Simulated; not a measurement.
# Sn on the Ca site in CaO: how the atoms around it move

Sn on the Ca site in CaO, a crystal with space group Fm3̄m: neutral, in a supercell of 54 atoms. The atoms were relaxed with r²SCAN.

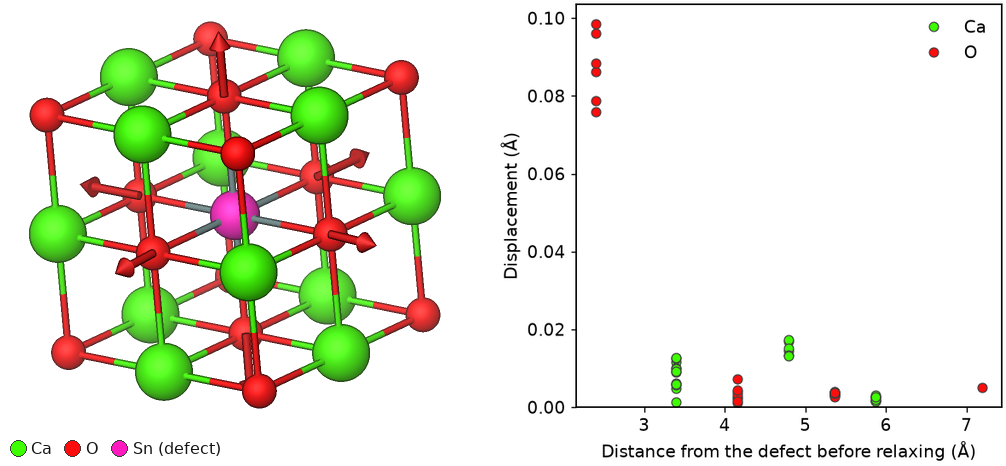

Left: the surroundings of the defect before relaxing, with arrows 15 times as long as the displacements. Right: how far each other atom moves.

The nearest neighbours of the Sn atom are six O. Their distance from it grows from 2.40 to 2.48 Å on average. The largest displacement of another atom is 0.10 Å; beyond 5.1 Å, half the shortest distance between a defect and its periodic image, no atom moves by more than 0.01 Å.

Cost of the run (relaxation of atoms, r2SCAN, Ca26SnO27, 54 atoms, k-mesh 1×1×1, cutoff 500 eV): 1.7 min of wall time on 4 threads of Arm Neoverse V1, shared host.
